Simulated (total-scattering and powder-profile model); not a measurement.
# Thermal motion in the pair distribution function of AlAg₂

AlAg₂, orthorhombic, space group Cmcm (No. 63), a = 8.711 Å, b = 4.940 Å and c = 4.585 Å (computed by DFT). G(r) was computed for X-rays from the same positions with three strengths of thermal motion, and cut at Q = 27 Å⁻¹.

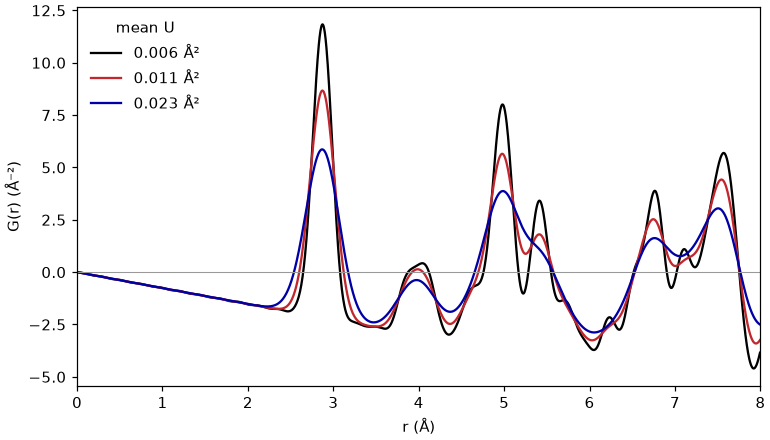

The highest peak shown, at 2.87 Å, sinks from 11.8 to 5.9 Å⁻² as the mean square displacement of the atoms (along one direction) goes from 0.006 to 0.023 Å². A pair's distance spreads by the displacements of both atoms, so its peak has the variance Uᵢ + Uⱼ; the number of pairs, and with it the area, stays. The model lets near neighbours move partly together, which keeps the first peaks sharper than the far ones. The structure is taken as given: this run doesn't tell whether it is the form that the compound takes at room conditions.
